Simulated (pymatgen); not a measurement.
# Diffraction lines of Mn₃O₄

Mn₃O₄ is tetragonal, space group I4₁/amd (No. 141). What is shown is a simulation from the crystal structure: Fe Kα radiation (1.9373 Å), from 5° to 110°, kinematic theory, B factors of 0.4 to 0.7 Å². Only the 25 strongest lines are included.

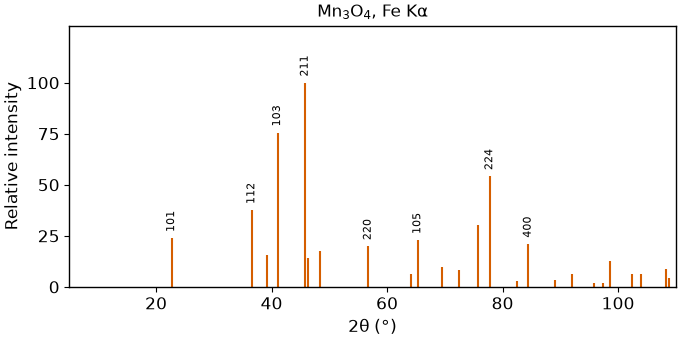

## Questions

1. (400) stands at 84.46° and (004) at 48.46°. What are a and c of this tetragonal cell?
2. Where would the line at 77.79° stand with Cu Kα radiation (1.54184 Å)?
3. What d belongs to the highest line, at 2θ = 45.84°?

## Answers

1. (400) gives a = d√(h² + k²) = 1.441 × 4.000 = 5.76 Å; (004) gives c = 4d = 4 × 2.361 = 9.44 Å.
2. The spacing stays at 1.543 Å, so sin θ = 1.54184 / (2 × 1.543) = 0.4996 and 2θ = 60.0°.
3. d = λ / (2 sin θ) = 1.9373 / (2 × sin 22.920°) = 2.487 Å; the planes are (211).

The run (pymatgen, X-ray powder pattern, Mn3O4) took 2 s on 1 thread of AMD EPYC 7R43 (Zen 3), shared host.
